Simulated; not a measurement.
# Rb on the B site in BP: how the atoms around it move

Rb on the B site in BP, a crystal with space group F4̄3m: neutral, in a supercell of 54 atoms whose total spin moment was set to 2 μB. The atoms were relaxed with r²SCAN.

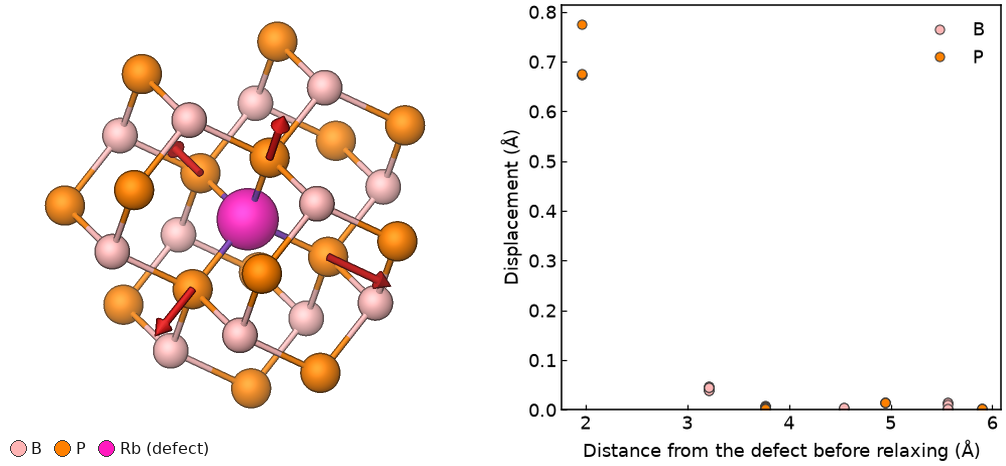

Left: the surroundings of the defect before relaxing, with arrows 2 times as long as the displacements. Right: how far each other atom moves.

The nearest neighbours of the Rb atom are four P. Their distance from it grows from 1.96 to 2.66 Å on average. The largest displacement of another atom is 0.78 Å; beyond 4.8 Å, half the shortest distance between a defect and its periodic image, no atom moves by more than 0.02 Å.

Run time: 12 min on 4 threads of Arm Neoverse V1, shared host (relaxation of atoms, r2SCAN, spin-polarised, RbB26P27, 54 atoms, k-mesh 2×2×2, cutoff 500 eV).
